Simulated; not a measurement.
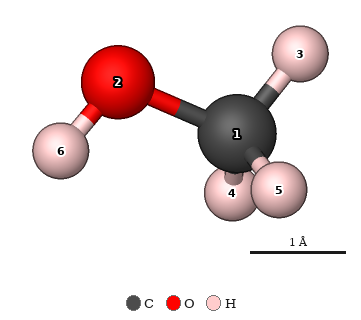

Figure 1. The structure as given in the input (ball-and-stick view, seen at a tilt; atoms are numbered from 1 in the order of the input).

## Single-point calculation of CH4O

- system: CH4O
- method: RKS B2PLYP (frozen core)/def2-TZVPPD

The geometry comes from this level: PBE0-D4/def2-TZVP.

**The input**
```yaml
crystal:
  periodic: [false, false, false]
  atoms:
    - {symbol: C, position_ang: [-0.272515, 0.333515, -1.646216]}
    - {symbol: O, position_ang: [-0.939641, -0.328400, -0.596468]}
    - {symbol: H, position_ang: [-0.900364, 0.240765, -2.532919]}
    - {symbol: H, position_ang: [0.702744, -0.115967, -1.871134]}
    - {symbol: H, position_ang: [-0.127658, 1.401702, -1.441913]}
    - {symbol: H, position_ang: [-0.403997, -0.259037, 0.196176]}
basis:
  gaussian: {orbitals: "def2-TZVPPD.json"}
hamiltonian: {xc: {name: B2PLYP}}
```

Run on 4 threads of Arm Neoverse N1, 23 GiB of memory available, shared host.

Launched with:
```bash
dft run in.yaml --threads 4 --pin off --events-out ev --progress --plain --max-ram 9574MiB
```

**The program's output**
```
Functional definition: B2PLYP
  name "B2PLYP"
  cite "Grimme, J. Chem. Phys. 124, 034108 (2006) doi:10.1063/1.2148954"
  cite "Becke, Phys. Rev. A 38, 3098 (1988) doi:10.1103/PhysRevA.38.3098"
  cite "Lee, Yang & Parr, Phys. Rev. B 37, 785 (1988) doi:10.1103/PhysRevB.37.785"
  parameter a = 0.53
  parameter c = 0.27
  exchange = (1 - a)*b88_x + a*exact_x
  correlation = (1 - c)*lyp_c + c*(mp2_os + mp2_ss)
829 factors; integrals over basis functions are off by at most 1.1e-3 eV
mean field evaluation 1: about -3141.1286 eV, gradient 4.1e1 eV
mean field evaluation 2: about -3141.1286 eV, gradient 4.1e1 eV
mean field evaluation 4: about -3144.1431 eV, gradient 4.3e0 eV
mean field evaluation 8: about -3144.1749 eV, gradient 2.1e-2 eV
mean field -3144.17491095 eV, -115.5462967791 hartree, gradient 3.5e-6 eV, S^2 0.000000; 0 other end points of the search recorded, 0 dependent functions left out
2 core orbitals not correlated: weight in the atoms' cores, before any rotation towards them, 1.000 or more for the frozen orbitals, at most 0.000 for the correlated occupied ones
reference -3144.17504587 eV, -115.5463017373 hartree; 7, 7 occupied and 136, 136 virtual orbitals, 829 factors
second order -13.98769210 eV of doubles, -0.00000000 eV of singles
Total energy: -3147.95172274 eV, -115.6850920523 hartree
```

**Key numbers**

- outcome: converged
- total energy: −3147.9517 eV
- mean-field energy: −3144.1750 eV
- SCF solution under orbital rotations: stable
- wall time: 1.6 s (CPU time 5.8 s)
- peak memory: 0.52 GiB
